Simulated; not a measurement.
**Run report: C2H3ClSi, single-point calculation**

C2H3ClSi, computed with RHF-CCSD(T), frozen core/def2-TZVPP.

The geometry comes from this level: PBE0-D4/def2-TZVP.

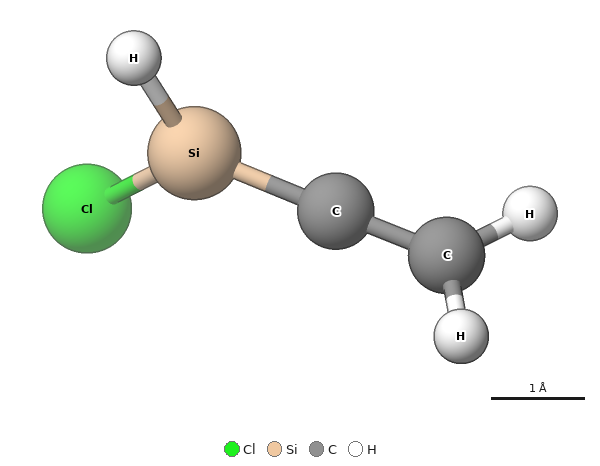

Figure 1. The structure (ball-and-stick view, seen at a tilt). Bond lengths as drawn: Cl–Si 2.03 Å, C–C 1.31 Å, C–H 1.09 Å, C–Si 1.67 Å and H–Si 1.47 Å.

**The input**
```yaml
crystal:
  periodic: [false, false, false]
  atoms:
    - {symbol: Cl, position_ang: [-1.231817, -1.993664, -1.499678]}
    - {symbol: Si, position_ang: [-1.323816, -0.209531, -0.537008]}
    - {symbol: C, position_ang: [0.869926, 0.820809, 1.190575]}
    - {symbol: C, position_ang: [-0.086419, 0.358784, 0.430168]}
    - {symbol: H, position_ang: [-2.581202, 0.502906, -0.788708]}
    - {symbol: H, position_ang: [0.912029, 0.611627, 2.259745]}
    - {symbol: H, position_ang: [1.675473, 1.440602, 0.796090]}
basis:
  gaussian: {orbitals: def2-TZVPP}
correlation: {method: ccsd_t}
```

Hardware: 2 threads of AMD EPYC, 23 GiB of memory available, shared host.

Launched with:
```bash
dft run in.yaml --threads 2 --pin off --events-out ev --progress --plain --max-ram 4352MiB
```

**Output**
```
Functional definition: HF
  name "HF"
  cite "Fock, Z. Phys. 61, 126 (1930) doi:10.1007/BF01340294"
  parent pbe
  exchange = exact_x
  correlation = 0
1108 factors; integrals over basis functions are off by at most 8.6e-4 eV
mean field evaluation 1: about -22470.6456 eV, gradient 3.3e1 eV
mean field evaluation 2: about -22470.8810 eV, gradient 3.3e1 eV
mean field evaluation 4: about -22474.1661 eV, gradient 3.5e0 eV
mean field evaluation 8: about -22474.2376 eV, gradient 3.8e-1 eV
mean field evaluation 16: about -22474.2386 eV, gradient 1.3e-6 eV
mean field -22474.23864612 eV, -825.9130366587 hartree, gradient 1.3e-6 eV, S^2 0.000000; 0 other end points of the search recorded, 0 dependent functions left out; unrestricted orbitals would lower it
12 core orbitals not correlated: weight in the atoms' cores, before any rotation towards them, 1.000 or more for the frozen orbitals, at most 0.000 for the correlated occupied ones
reference -22474.23864612 eV, -825.9130366587 hartree; 11, 11 occupied and 165, 165 virtual orbitals, 1108 factors
second order -16.73893911 eV of doubles, -0.00000000 eV of singles
cycle   1  -17.24906594 eV  change   -5.1e-1 eV  update   9.8e-2
cycle   2  -17.72732201 eV  change   -4.8e-1 eV  update   3.3e-2
cycle   3  -17.83191546 eV  change   -1.0e-1 eV  update   1.6e-2
cycle   4  -17.82537950 eV  change    6.5e-3 eV  update   4.8e-3
cycle   5  -17.82601516 eV  change   -6.4e-4 eV  update   2.0e-3
cycle   6  -17.82666182 eV  change   -6.5e-4 eV  update   6.9e-4
cycle   7  -17.82662801 eV  change    3.4e-5 eV  update   2.5e-4
cycle   8  -17.82669237 eV  change   -6.4e-5 eV  update   1.0e-4
cycle   9  -17.82669850 eV  change   -6.1e-6 eV  update   3.6e-5
cycle  10  -17.82667043 eV  change    2.8e-5 eV  update   1.3e-5
cycle  11  -17.82667272 eV  change   -2.3e-6 eV  update   5.3e-6
```

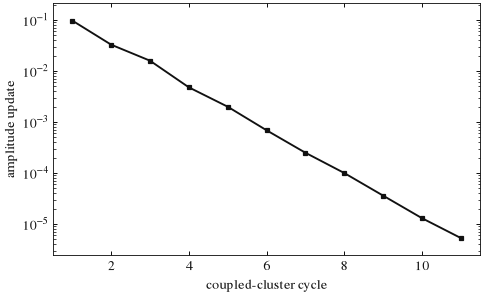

Figure 2. Convergence of the coupled-cluster equations: amplitude update against the coupled-cluster cycle. The residual falls at every step.

```
perturbative correction -0.90500385 eV, -0.0332582779 hartree
Total energy: -22492.97032269 eV, -826.6014130760 hartree
```

**Summary**

```tsv
quantity	value
outcome	converged
total energy	−22492.9703 eV
mean-field energy	−22474.2386 eV
CCSD correlation	−17.8267 eV
(T) correction	−0.9050 eV
T1 diagnostic	0.013
SCF solution under orbital rotations	stable within restricted orbitals
wall time	36 s (CPU time 70 s)
peak memory	1.9 GiB
```
